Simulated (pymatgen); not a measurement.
# Replacing Al by Sc in Al₃Ru₂: what the powder lines tell

Al₃Ru₂ in the tetragonal space group I4/mmm, a = 3.078 Å and c = 14.286 Å (computed by DFT). Kinematic patterns for X-rays of 1 Å, with 30 %, 40 % and 50 % of the Al atoms replaced at random by Sc. Each pattern is scaled to its strongest line.

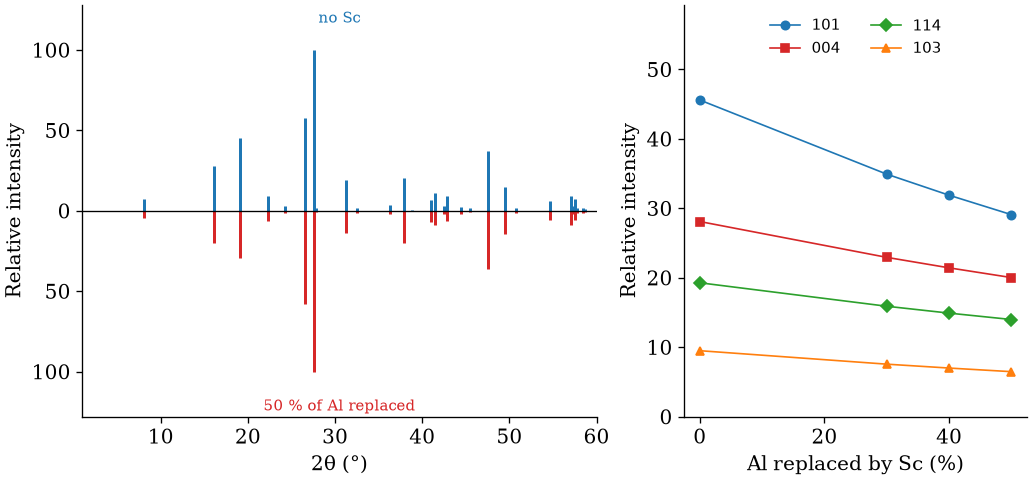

(101) at 19.13° changes most, from 46 % of the strongest line to 29 %. Sc has 21 electrons, Al 13, so the site scatters X-rays more strongly, and lines in which it adds to or cancels the other atoms grow or fade. The cell was kept fixed, so the lines stay where they are; in a real solid solution the lattice constants would change too and shift them. Whether Al₃Ru₂ takes this structure at room conditions isn't tested here.

Measured cost of the runs behind these results (pymatgen, X-ray powder pattern, Al3Ru2): 4 runs, 1.2 to 1.3 s each, on 1 thread of Arm Neoverse V2, shared host.
